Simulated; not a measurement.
# Single-point calculation, with input and output: FeNi$_{3}$ (part 1 of 2)

System: FeNi$_{3}$ (Pm-3m, 4 atoms in the cell).
Method: DFT LDA, scalar-relativistic, plane waves, PAW.

The structure derives from an entry of the Crystallography Open Database. It belongs to a series of runs on one base structure; here: flat spin spiral, q = 1 R. Figures and captions count atoms from 1; the log counts them from 0 in places.

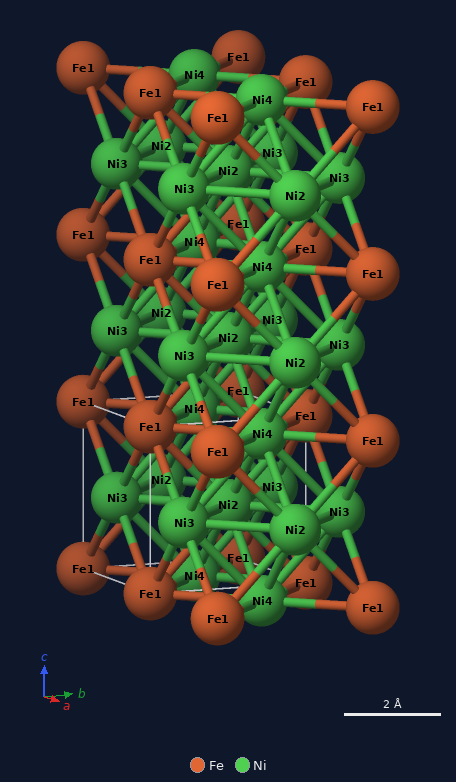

*The structure as given in the input (ball-and-stick view of the cell of the calculation, repeated 2 × 1 × 3, seen slightly off an axis; atoms are numbered from 1 in the order of the input). An atom can appear more than once, as a periodic image.*

Near neighbours in the periodic cell (some may lie outside the picture): Fe has 12 Ni at 2.51 Å; Ni has 4 Fe at 2.51 Å and 8 Ni at 2.51 Å.

### The input
```yaml
crystal:
  lattice:
    - [3.5449999038, 0.0, 0.0]
    - [0.0, 3.5449999038, 0.0]
    - [0.0, 0.0, 3.5449999038]
  atoms:
    - { symbol: Fe, position: [0.0, 0.0, 0.0], spin: 3.12, spin_axis: [1.0, 0.0, 0.0] }
    - { symbol: Ni, position: [0.0, 0.5, 0.5], spin: 0.71, spin_axis: [1.0, 0.0, 0.0] }
    - { symbol: Ni, position: [0.5, 0.0, 0.5], spin: 0.71, spin_axis: [1.0, 0.0, 0.0] }
    - { symbol: Ni, position: [0.5, 0.5, 0.0], spin: 0.71, spin_axis: [1.0, 0.0, 0.0] }
basis:
  ecutwfc: 420
  ecutrho_ratio: 4
kpoints:
  mp_grid: { grid: [10, 10, 10] }
hamiltonian:
  xc: lda
scf:
  occupations: { method: gaussian, width: 0.05 }
output:
  forces: true
  stress: false
  eigenvalues: true
  populations: true
magnetization:
  noncollinear: true
  spin_orbit: false
  spin_spiral: { q: [0.5, 0.5, 0.5] }
```

Machine: 4 threads of Intel Xeon (Granite Rapids), 32 GiB of memory available, shared host.

Command:
```bash
dft run input.yaml --threads 4 --pin off --max-ram 9216MiB --backend cpu --events-out ev --progress --plain --runs-dir out
```

### The program's output
```
Engine: dft, x86_64-unknown-linux-gnu
Pseudopotentials: kind: paw
Pseudopotential: Fe, paw, valence charge 16, recommended cutoff 420 eV (normal), Fe.paw
Pseudopotential: Ni, paw, valence charge 18, recommended cutoff 420 eV (normal), Ni.paw
Functional definition: SPW92
  exchange = slater_x
  correlation = pw_c
Crystal: 4 atoms, lattice volume = 44.550 Å³
Basis set: ecut = 420 eV, 895 PW (Γ)
Bands: 84, of which v1, the nominal top of the filled ones, is band 70 counted from 1 (69 counted from 0)
Symmetry: 6 space group operations
k-points: 116 of 1000
Spin spiral: q = (0.5, 0.5, 0.5) of the reciprocal vectors; moments are told in the frame that turns with it, a site's in that at the site
Non-local potential: Fe, projectors of the file, l = 0: 3, l = 1: 2, l = 2: 3, l = 3: 1
Non-local potential: Ni, projectors of the file, l = 0: 3, l = 1: 2, l = 2: 3, l = 3: 1
PAW form: soft (Blöchl's): semilocal exchange-correlation on the pseudo side does not see the compensation charge
PAW frozen core: Fe, regenerated for the run's functional, and the local potential with it (the file was generated under x = pbe(κ = 0.804, μ = 0.2195149727645171), c = pbe(β = 0.06672455060314922))
PAW frozen core: Ni, regenerated for the run's functional, and the local potential with it (the file was generated under x = pbe(κ = 0.804, μ = 0.2195149727645171), c = pbe(β = 0.06672455060314922))
PAW one-centre angular grid: Fe, 590 points (default); XC on 64 Gauss nodes
PAW one-centre angular grid: Ni, 590 points (default); XC on 64 Gauss nodes
Initial density: superposition of atomic densities (chi_scale 0.1, normalization cell)
Starting moments: Σ|m| = 5.25 μB on 4 of 4 sites
Initial wavefunctions: pseudopotential atomic-orbital guess
Functional: x = slater, c = lda
SCF iter   1: F=—  HF=-21740.272436 eV  |F-HF|=—  |Δ(HF+E_count)|=         —  Δρ=1.64e-1  dr2=1.24e1  dr2_m=1.27e0  ethr=3.10e-3  |M|=3.49e0 ∫|m|=4.08e0 μB  |m|>n=0.0e0 m-floor=0.0e0 τ_xc=2.4e-17  β_m=0.30  ⟨swp⟩=6.0  Hψ=48078  notcnv=0
preconditioner: auto → Kerker (q_TF=auto, 2.942 Å⁻¹)  [metal: Δε(μ)=0.008 eV  Ē_g=6.210 eV  σ=0.050 eV  W_gap=0.09  n_scr=18 (ndim 8)  ℏωp=34.3 eV  f_vac=0.000  D(μ)=2.82/eV (n_scr^D=26)]
spin=Noncollinear: Kerker preconditioning applied to the charge; magnetization (m_x, m_y, m_z) channels mix plain (no charge-response kernel on spin).
SCF iter   2: F=—  HF=-21740.914703 eV  |F-HF|=—  |Δ(HF+E_count)|=   6.42e-1  Δρ=2.73e-1  dr2=3.04e1  dr2_m=2.16e0  ethr=3.10e-3  |M|=2.65e0 ∫|m|=3.00e0 μB  |m|>n=0.0e0 m-floor=0.0e0 τ_xc=2.0e-17  β_m=0.30  ⟨swp⟩=3.0  Hψ=18166  notcnv=0  defer=706
SCF iter   3: F=—  HF=-21739.822286 eV  |F-HF|=—  |Δ(HF+E_count)|=    1.09e0  Δρ=8.31e-2  dr2=2.79e0  dr2_m=7.80e-1  ethr=3.10e-3  |M|=3.25e0 ∫|m|=3.76e0 μB  |m|>n=0.0e0 m-floor=0.0e0 τ_xc=1.2e-17  β_m=0.30  ⟨swp⟩=3.1  Hψ=16993  notcnv=0  defer=555
SCF iter   4: F=—  HF=-21739.745197 eV  |F-HF|=—  |Δ(HF+E_count)|=   7.71e-2  Δρ=5.56e-2  dr2=4.46e-1  dr2_m=3.50e-1  ethr=3.10e-3  |M|=3.17e0 ∫|m|=3.64e0 μB  |m|>n=0.0e0 m-floor=0.0e0 τ_xc=1.3e-17  β_m=0.30  ⟨swp⟩=2.0  Hψ=11852  notcnv=0  defer=662
SCF iter   5: F=—  HF=-21739.739391 eV  |F-HF|=—  |Δ(HF+E_count)|=   5.81e-3  Δρ=3.90e-2  dr2=1.07e-2  dr2_m=1.72e-1  ethr=6.37e-4  |M|=3.05e0 ∫|m|=3.52e0 μB  |m|>n=0.0e0 m-floor=0.0e0 τ_xc=1.2e-17  β_m=0.30  ⟨swp⟩=3.0  Hψ=11095  notcnv=0  defer=670
SCF iter   6: F=—  HF=-21739.760732 eV  |F-HF|=—  |Δ(HF+E_count)|=   2.13e-2  Δρ=3.20e-2  dr2=1.78e-1  dr2_m=1.16e-1  ethr=1.53e-5  |M|=2.96e0 ∫|m|=3.43e0 μB  |m|>n=0.0e0 m-floor=0.0e0 τ_xc=1.2e-17  β_m=0.30  ⟨swp⟩=2.9  Hψ=20153  notcnv=0  defer=678
Mixer restart at iter 6: flushing history
spin-set hold released at iteration 6 (site moments contracting): the magnetisation degrees of freedom join the quasi-Newton model from the next iteration; the mixer history was flushed
SCF iter   7: F=—  HF=-21739.785433 eV  |F-HF|=—  |Δ(HF+E_count)|=   2.47e-2  Δρ=3.78e-2  dr2=4.55e-1  dr2_m=1.59e-1  ethr=1.53e-5  |M|=3.00e0 ∫|m|=3.49e0 μB  |m|>n=0.0e0 m-floor=0.0e0 τ_xc=1.3e-17  β_m=0.32  ⟨swp⟩=3.0  Hψ=22340  notcnv=0  defer=690
SCF iter   8: F=—  HF=-21739.812000 eV  |F-HF|=—  |Δ(HF+E_count)|=   2.66e-2  Δρ=5.36e-2  dr2=1.21e0  dr2_m=7.42e-2  ethr=1.53e-5  |M|=2.80e0 ∫|m|=3.28e0 μB  |m|>n=0.0e0 m-floor=0.0e0 τ_xc=1.2e-17  β_m=0.03  ⟨swp⟩=3.0  Hψ=27435  notcnv=0  defer=684
SCF iter   9: F=—  HF=-21739.771018 eV  |F-HF|=—  |Δ(HF+E_count)|=   4.10e-2  Δρ=2.63e-2  dr2=4.86e-4  dr2_m=7.72e-2  ethr=1.53e-5  |M|=2.90e0 ∫|m|=3.40e0 μB  |m|>n=0.0e0 m-floor=0.0e0 τ_xc=1.2e-17  β_m=0.04  ⟨swp⟩=3.1  Hψ=22768  notcnv=0  defer=678
SCF iter  10: F=—  HF=-21739.779284 eV  |F-HF|=—  |Δ(HF+E_count)|=   8.27e-3  Δρ=1.92e-2  dr2=5.26e-3  dr2_m=4.07e-2  ethr=6.95e-7  |M|=2.82e0 ∫|m|=3.34e0 μB  |m|>n=0.0e0 m-floor=0.0e0 τ_xc=1.3e-17  β_m=0.10  ⟨swp⟩=3.0  Hψ=23635  notcnv=0  defer=678
SCF iter  11: F=—  HF=-21739.790315 eV  |F-HF|=—  |Δ(HF+E_count)|=   1.10e-2  Δρ=4.72e-3  dr2=2.25e-3  dr2_m=2.38e-3  ethr=6.95e-7  |M|=2.63e0 ∫|m|=3.27e0 μB  |m|>n=0.0e0 m-floor=0.0e0 τ_xc=1.3e-17  β_m=0.25  ⟨swp⟩=3.1  Hψ=26722  notcnv=0  defer=678
SCF iter  12: F=—  HF=-21739.790055 eV  |F-HF|=—  |Δ(HF+E_count)|=   2.60e-4  Δρ=2.78e-3  dr2=9.43e-4  dr2_m=8.84e-4  ethr=6.95e-7  |M|=2.60e0 ∫|m|=3.28e0 μB  |m|>n=0.0e0 m-floor=0.0e0 τ_xc=1.3e-17  β_m=0.39  ⟨swp⟩=2.6  Hψ=20344  notcnv=0  defer=658
SCF iter  13: F=—  HF=-21739.789985 eV  |F-HF|=—  |Δ(HF+E_count)|=   6.94e-5  Δρ=2.03e-3  dr2=5.67e-4  dr2_m=4.70e-4  ethr=6.95e-7  |M|=2.58e0 ∫|m|=3.27e0 μB  |m|>n=0.0e0 m-floor=0.0e0 τ_xc=1.4e-17  β_m=0.69  ⟨swp⟩=2.0  Hψ=15216  notcnv=0  defer=658
SCF iter  14: F=—  HF=-21739.790293 eV  |F-HF|=—  |Δ(HF+E_count)|=   3.07e-4  Δρ=2.83e-3  dr2=3.61e-3  dr2_m=5.83e-4  ethr=6.95e-7  |M|=2.57e0 ∫|m|=3.26e0 μB  |m|>n=0.0e0 m-floor=0.0e0 τ_xc=1.3e-17  β_m=0.85  ⟨swp⟩=2.0  Hψ=16335  notcnv=0  defer=658  recentre
SCF iter  15: F=—  HF=-21739.790213 eV  |F-HF|=—  |Δ(HF+E_count)|=   8.02e-5  Δρ=1.48e-3  dr2=9.69e-4  dr2_m=2.02e-4  ethr=6.95e-7  |M|=2.56e0 ∫|m|=3.26e0 μB  |m|>n=0.0e0 m-floor=0.0e0 τ_xc=1.3e-17  β_m=0.92  ⟨swp⟩=1.8  Hψ=10063  notcnv=0  defer=658
SCF iter  16: F=—  HF=-21739.790201 eV  |F-HF|=—  |Δ(HF+E_count)|=   1.16e-5  Δρ=5.28e-4  dr2=1.10e-4  dr2_m=1.81e-6  ethr=6.95e-7  |M|=2.57e0 ∫|m|=3.26e0 μB  |m|>n=0.0e0 m-floor=0.0e0 τ_xc=1.2e-17  β_m=0.96  ⟨swp⟩=2.0  Hψ=12650  notcnv=0  defer=658
SCF iter  17: F=—  HF=-21739.790195 eV  |F-HF|=—  |Δ(HF+E_count)|=   5.81e-6  Δρ=1.14e-4  dr2=3.85e-6  dr2_m=1.16e-6  ethr=1.58e-7  |M|=2.57e0 ∫|m|=3.26e0 μB  |m|>n=0.0e0 m-floor=0.0e0 τ_xc=1.3e-17  β_m=0.95  ⟨swp⟩=1.9  Hψ=9841  notcnv=0  defer=658
SCF iter  18: F=—  HF=-21739.790196 eV  |F-HF|=—  |Δ(HF+E_count)|=   7.13e-7  Δρ=1.94e-4  dr2=1.53e-5  dr2_m=6.68e-7  ethr=5.51e-9  |M|=2.57e0 ∫|m|=3.26e0 μB  |m|>n=0.0e0 m-floor=0.0e0 τ_xc=1.3e-17  β_m=0.95  ⟨swp⟩=2.0  Hψ=16755  notcnv=0  defer=658
SCF iter  19: F=—  HF=-21739.790195 eV  |F-HF|=—  |Δ(HF+E_count)|=   4.54e-7  Δρ=6.78e-5  dr2=1.01e-6  dr2_m=6.31e-9  ethr=5.51e-9  |M|=2.57e0 ∫|m|=3.26e0 μB  |m|>n=0.0e0 m-floor=0.0e0 τ_xc=1.3e-17  β_m=0.71  ⟨swp⟩=3.0  Hψ=20430  notcnv=0  defer=658
SCF iter  20: F=-21739.790195 eV  HF=-21739.790195 eV  |F-HF|=6.64e-8  |Δ(HF+E_count)|=   2.58e-7  Δρ=1.63e-5  dr2=5.98e-8  dr2_m=1.39e-9  ethr=1.43e-10  |M|=2.57e0 ∫|m|=3.26e0 μB  |m|>n=0.0e0 m-floor=0.0e0 τ_xc=1.2e-17  ⟨swp⟩=12.0  Hψ=52319  notcnv=0
SCF 1 converged in 20 iterations: F = -21739.790195 eV  dr2 = 5.98e-8
  greatest PAW one-centre occupation: 1.001 electrons in one spin orbital (limit 2), on the Ni atom at site 2 (counted from 0), in its partial waves of l = 1
```

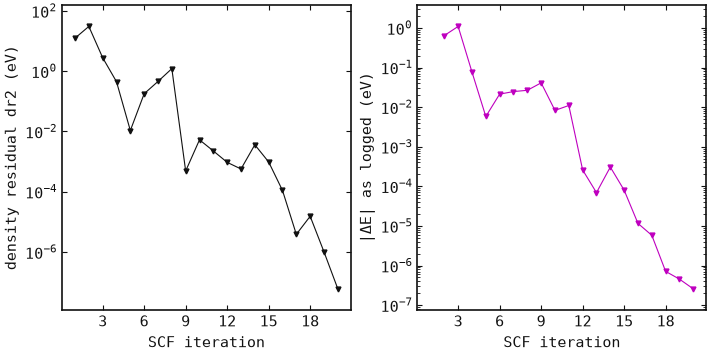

*Convergence of the self-consistent field: density residual dr2 and size of the energy change against the SCF iteration.*

The residual falls unevenly and jumps up by a factor of two or more 7 times on the way down.

```
SCF converged after 20 iterations
Magnetization: |M| = 2.5709 μB,  M = (+2.5709, +0.0000, +0.0000) μB
Absolute magnetization: 3.3107 μB (∫|m|, with the PAW one-centre terms)
  site 0: m = (+2.8518, +0.0000, +0.0000) μB, |m| = 2.8518 μB  (R = 1.03 Å)
  site 1: m = (+0.0000, -0.0000, +0.0000) μB, |m| = 0.0000 μB  (R = 1.03 Å)
  site 2: m = (+0.0000, -0.0000, +0.0000) μB, |m| = 0.0000 μB  (R = 1.03 Å)
  site 3: m = (+0.0000, -0.0000, +0.0000) μB, |m| = 0.0000 μB  (R = 1.03 Å)
Free energy (F): -21739.790195 eV
Harris-Foulkes:  -21739.790195 eV  (|F-HF|=6.64e-8)
Internal energy: -21739.783636 eV  (E = F + TS)
E sigma→0 (E₀):  -21739.786916 eV
Entropy (-TS):   -0.006559 eV (-1.640 meV/atom)
Fermi energy:    17.623287 eV
```

Time and hardware: the LDA single point behind this (4 atoms in its input) needed 41 s of wall time on 4 threads of Intel Xeon 6975P-C (Granite Rapids). The machine was shared, so the time is rough. The program was a development build.
